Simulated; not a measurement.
Elastic-constant calculation, with input and output: SnAs (part 1 of 2)

- system: SnAs (2 atoms in the cell)
- method: DFT, LDA, dispersion d4, all-electron datasets made for the crystal, no spin polarisation

The structure derives from an entry of the Crystallography Open Database. Figures and captions count atoms from 1; the log counts them from 0 in places.

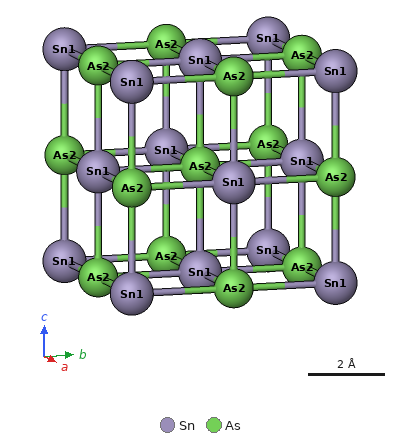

Fig. 1: The structure as given in the input (ball-and-stick view of the cell 4 times as large as that of the calculation, set on its symmetry axes, seen slightly off an axis; atoms are numbered from 1 in the order of the input).

Summary:

```tsv
quantity	value
outcome	converged
space group (tolerance 0.01 Å)	Fm-3m (225)
electrons in bands (core shells apart)	19
free energy	−229387.6112 eV
Fermi energy	13.297 eV
pressure	−3.14 GPa
largest force (length of the vector)	under 0.001 eV/Å
hardware	1 thread of Intel Xeon (Granite Rapids), 64 GiB of memory available, shared host
wall time	47 s
peak memory	0.77 GiB
```

Remarks:

Settings chosen away from the usual ones: hamiltonian.dispersion = "d4", scf.lower_state_search = "light", scf.occupations.width = null, scf.occupations.method = "tetrahedron". Notes on the run: some printed levels are not accurate; forces and stress from tetrahedron occupations may miss the slope of the energy; the dispersion correction has no parameters fitted for this combination and takes those fitted for PBE.

The input:
```yaml
crystal:
  lattice:
    - [0.0, 2.83498460102, 2.83498460102]
    - [2.83498460102, 0.0, 2.83498460102]
    - [2.83498460102, 2.83498460102, 0.0]
  atoms:
    - { symbol: Sn, position: [0.0, 0.0, 0.0] }
    - { symbol: As, position: [0.5, 0.5, 0.5] }
kpoints:
  mp_grid: { grid: [12, 12, 12] }
scf:
  occupations: { method: tetrahedron }
  lower_state_search: light
hamiltonian:
  xc: lda
  pseudopotentials: { kind: all_electron, datasets: crystal }
  dispersion: d4
elastic:
  mode: relaxed_ion
  stencil: two_point
  amplitude: 0.005
```

Run as:
```bash
dft run input.yaml --threads 1 --pin off --max-ram 2560MiB --backend cpu --events-out ev --progress --plain --runs-dir out
```

Output:
```
Warning: output.forces, output.stress, relax.cell or npt_langevin: where a Kohn–Sham band that disperses or a degenerate level is filled in part under the method tetrahedron, the forces or the stress that this run publishes need not agree with its energy (scf.occupations.method in the input reference, under Limitations); prefer a smearing scheme for the forces or the stress
Warning: the engine holds no damping parameters fitted to this dispersion correction and functional, so the run takes those fitted to pbe (hamiltonian.dispersion, under Limitations)
hamiltonian.pseudopotentials.datasets: crystal makes datasets for this crystal and solves the spheres of its atoms anew in each pass: cutoff 260.0 eV, the density's 1040.0 eV; recipe f9b97fe9a48b.33, for an error of 0.50 meV an atom under PBE, 1.0 meV for the cell; an energy difference from a run of another recipe may be off by several times the error for the cell, under r2SCAN by more, where some 0.1 meV an atom stays at smaller errors; As in spheres of 1.371 Å, 5 of its electrons in bands, 10 on its site; Sn in spheres of 1.376 Å, 14 of its electrons in bands; only band paths and densities of states list, in semicore columns, the levels of the semicore shells that are solved separately: 3d of As
Engine: dft, x86_64-unknown-linux-gnu
Pseudopotentials: kind: all_electron
Pseudopotential: Sn, paw, valence charge 14, recommended cutoff 260 eV (normal), crystal/all_electron/lda/scalar/gaussian/Sn, Koelling and Harmon's equation, gaussian nucleus
Pseudopotential: As, paw, valence charge 15, recommended cutoff 260 eV (normal), crystal/all_electron/lda/scalar/gaussian/As, Koelling and Harmon's equation, gaussian nucleus
Functional definition: SPW92
  exchange = slater_x
  correlation = pw_c
davidson cushion auto → on  (no smearing: the cushion is to keep the highest requested band from converging to the state above it; pin scf.eigensolver.cushion to override)
Crystal: 2 atoms, lattice volume = 45.570 Å³
Basis set: ecut = 260 eV, 411 PW (Γ)
Bands: 14, of which v1, the nominal top of the filled ones, is band 10 counted from 1 (9 counted from 0)
Symmetry: 48 space group operations
Space group: Fm-3m (ITA 225), of the structure as read, at distance tolerance 3.6e-5 Å
k-points: 72 of 1728
Non-local potential: Sn, projectors of the file, l = 0: 1, l = 1: 1, l = 2: 2
Non-local potential: As, projectors of the file, l = 0: 1, l = 1: 1
PAW form: soft (Blöchl's): semilocal exchange-correlation on the pseudo side does not see the compensation charge
PAW one-centre angular grid: Sn, 590 points (default); XC on its mesh's 1863 points in the sphere
PAW one-centre angular grid: As, 110 points (default); XC on its mesh's 1909 points in the sphere
Initial density: superposition of atomic densities (neutral atoms: chi_scale 0, normalization atom)
Initial wavefunctions: pseudopotential atomic-orbital guess
Functional: x = slater, c = lda
iter 1 solved again at ethr=2.12e-3 eV; its pass at ethr=1.00e-1 eV (dr2=4.03e-1 eV) is discarded
SCF iter   1: F=—  HF=-229387.726690 eV  |F-HF|=—  |Δ(HF+E_count)|=         —  Δρ=2.16e-2  dr2=3.98e-1  ethr=2.12e-3  ⟨swp⟩=3.1  Hψ=5994  notcnv=0
preconditioner: auto → Kerker (q_TF=auto, 2.358 Å⁻¹)  [metal: no gap  n_scr=14 (ndim 8)  ℏωp=24.0 eV  f_vac=0.000]
SCF iter   2: F=—  HF=-229387.655899 eV  |F-HF|=—  |Δ(HF+E_count)|=   7.08e-2  Δρ=1.30e-2  dr2=1.33e-1  ethr=2.09e-3  ⟨swp⟩=2.0  Hψ=2305  notcnv=0
iter 3 solved again at ethr=3.82e-5 eV; its pass at ethr=6.98e-4 eV (dr2=7.25e-3 eV) is discarded
SCF iter   3: F=—  HF=-229387.614408 eV  |F-HF|=—  |Δ(HF+E_count)|=   4.15e-2  Δρ=3.47e-3  dr2=7.23e-3  ethr=3.82e-5  ⟨swp⟩=2.0  Hψ=5179  notcnv=0
SCF iter   4: F=—  HF=-229387.611748 eV  |F-HF|=—  |Δ(HF+E_count)|=   2.66e-3  Δρ=1.61e-3  dr2=1.39e-3  ethr=3.80e-5  ⟨swp⟩=2.0  Hψ=2305  notcnv=0
SCF iter   5: F=—  HF=-229387.611167 eV  |F-HF|=—  |Δ(HF+E_count)|=   5.81e-4  Δρ=2.04e-4  dr2=2.11e-5  ethr=7.32e-6  ⟨swp⟩=3.0  Hψ=2530  notcnv=0
SCF iter   6: F=—  HF=-229387.611173 eV  |F-HF|=—  |Δ(HF+E_count)|=   5.30e-6  Δρ=7.80e-5  dr2=3.89e-6  ethr=1.11e-7  ⟨swp⟩=3.0  Hψ=3794  notcnv=0
SCF iter   7: F=—  HF=-229387.611168 eV  |F-HF|=—  |Δ(HF+E_count)|=   4.88e-6  Δρ=2.52e-5  dr2=3.43e-7  ethr=2.05e-8  ⟨swp⟩=3.0  Hψ=3033  notcnv=0
SCF iter   8: F=—  HF=-229387.611168 eV  |F-HF|=—  |Δ(HF+E_count)|=   2.25e-7  Δρ=1.10e-5  dr2=7.68e-8  ethr=1.80e-9  ⟨swp⟩=2.6  Hψ=2361  notcnv=0
SCF iter   9: F=—  HF=-229387.611168 eV  |F-HF|=—  |Δ(HF+E_count)|=   1.45e-8  Δρ=1.62e-6  dr2=1.29e-9  ethr=4.04e-10  ⟨swp⟩=3.0  Hψ=3355  notcnv=0
SCF iter  10: F=—  HF=-229387.611168 eV  |F-HF|=—  |Δ(HF+E_count)|=   9.23e-9  Δρ=3.78e-7  dr2=4.43e-11  ethr=6.80e-12  ⟨swp⟩=2.7  Hψ=2406  notcnv=0  defer=2
SCF iter  11: F=—  HF=-229387.611168 eV  |F-HF|=—  |Δ(HF+E_count)|=   6.14e-9  Δρ=9.24e-8  dr2=1.83e-12  ethr=1.00e-12  ⟨swp⟩=2.2  Hψ=2321  notcnv=0
SCF iter  12: F=—  HF=-229387.611168 eV  |F-HF|=—  |Δ(HF+E_count)|=   1.02e-9  Δρ=1.95e-8  dr2=1.78e-13  ethr=1.00e-12  ⟨swp⟩=2.1  Hψ=2311  notcnv=0
SCF iter  13: F=-229387.611168 eV  HF=-229387.611168 eV  |F-HF|=0.00e0  |Δ(HF+E_count)|=  6.11e-10  Δρ=4.79e-9  dr2=9.82e-15  ethr=1.00e-12  ⟨swp⟩=2.1  Hψ=2310  notcnv=0
1 of the run's printed levels, from 21.31 eV on, may lie off, as they stand: their residual norms reach 0.016 eV (residual_norms_ev in the JSON report holds each one's)
SCF 1 converged in 13 iterations: F = -229387.611167 eV  dr2 = 9.82e-15
  Residual-converged pass: ⟨swp⟩=3.0  Hψ=2364  notcnv=0  max |occ|·‖R‖ = 9.9e-9 eV (tolerance 1.0e-8 eV)  dr2=9.07e-15  dr2_onsite=1.28e-14  max |Δocc| = 6.3e-14
  greatest PAW one-centre occupation: 0.988 electrons in one spin orbital (limit 2), on the Sn atom at site 0 (counted from 0), in its partial waves of l = 2
Crystal: 2 atoms, lattice volume = 45.342 Å³
Symmetry: 16 space group operations
k-points: 163 of 1728
Initial density: handed on by an earlier stage of this run
Initial wavefunctions: those handed on with the density
iter 1 solved again at ethr=1.33e-6 eV; its pass at ethr=1.00e-1 eV (dr2=2.52e-4 eV) is discarded
SCF iter   1: F=—  HF=-229387.615080 eV  |F-HF|=—  |Δ(HF+E_count)|=         —  Δρ=2.36e-4  dr2=3.34e-5  ethr=1.33e-6  ⟨swp⟩=4.8  Hψ=17027  notcnv=0  defer=11
preconditioner: auto → Kerker (q_TF=auto, 2.360 Å⁻¹)  [metal: no gap  n_scr=14 (ndim 8)  ℏωp=24.0 eV  f_vac=0.000]
SCF iter   2: F=—  HF=-229387.615076 eV  |F-HF|=—  |Δ(HF+E_count)|=   3.05e-6  Δρ=1.50e-4  dr2=1.31e-5  ethr=1.76e-7  ⟨swp⟩=2.8  Hψ=5365  notcnv=0  defer=6
iter 3 solved again at ethr=3.53e-9 eV; its pass at ethr=6.90e-8 eV (dr2=6.70e-7 eV) is discarded
SCF iter   3: F=—  HF=-229387.615078 eV  |F-HF|=—  |Δ(HF+E_count)|=   1.60e-6  Δρ=3.62e-5  dr2=6.65e-7  ethr=3.53e-9  ⟨swp⟩=2.3  Hψ=10634  notcnv=0  defer=6
SCF iter   4: F=—  HF=-229387.615078 eV  |F-HF|=—  |Δ(HF+E_count)|=   2.76e-7  Δρ=1.86e-5  dr2=1.82e-7  ethr=3.50e-9  ⟨swp⟩=2.1  Hψ=5225  notcnv=0  defer=5
SCF iter   5: F=—  HF=-229387.615079 eV  |F-HF|=—  |Δ(HF+E_count)|=   4.32e-7  Δρ=2.81e-6  dr2=4.57e-9  ethr=9.57e-10  ⟨swp⟩=2.6  Hψ=5345  notcnv=0  defer=4
SCF iter   6: F=—  HF=-229387.615079 eV  |F-HF|=—  |Δ(HF+E_count)|=   2.10e-8  Δρ=9.01e-7  dr2=4.37e-10  ethr=2.41e-11  ⟨swp⟩=3.1  Hψ=7481  notcnv=0  defer=6
SCF iter   7: F=—  HF=-229387.615079 eV  |F-HF|=—  |Δ(HF+E_count)|=   1.87e-8  Δρ=3.83e-7  dr2=9.41e-11  ethr=2.30e-12  ⟨swp⟩=3.0  Hψ=5630  notcnv=0  defer=6
SCF iter   8: F=—  HF=-229387.615079 eV  |F-HF|=—  |Δ(HF+E_count)|=   2.71e-9  Δρ=1.58e-7  dr2=1.91e-11  ethr=1.00e-12  ⟨swp⟩=2.2  Hψ=5243  notcnv=0
SCF iter   9: F=—  HF=-229387.615079 eV  |F-HF|=—  |Δ(HF+E_count)|=   2.24e-9  Δρ=1.83e-8  dr2=1.39e-13  ethr=1.00e-12  ⟨swp⟩=2.2  Hψ=5243  notcnv=0
SCF iter  10: F=-229387.615079 eV  HF=-229387.615079 eV  |F-HF|=5.82e-11  |Δ(HF+E_count)|=  1.75e-10  Δρ=6.23e-9  dr2=1.63e-14  ethr=1.00e-12  ⟨swp⟩=2.2  Hψ=5241  notcnv=0
SCF 2 converged in 10 iterations: F = -229387.615078 eV  dr2 = 1.63e-14
  Residual-converged pass: ⟨swp⟩=3.0  Hψ=6048  notcnv=0  max |occ|·‖R‖ = 8.7e-9 eV (tolerance 1.0e-8 eV)  dr2=1.56e-14  dr2_onsite=4.49e-14  max |Δocc| = 9.3e-14
Crystal: 2 atoms, lattice volume = 45.798 Å³
iter 1 solved again at ethr=3.57e-10 eV; its pass at ethr=1.00e-1 eV (dr2=6.79e-8 eV) is discarded
```
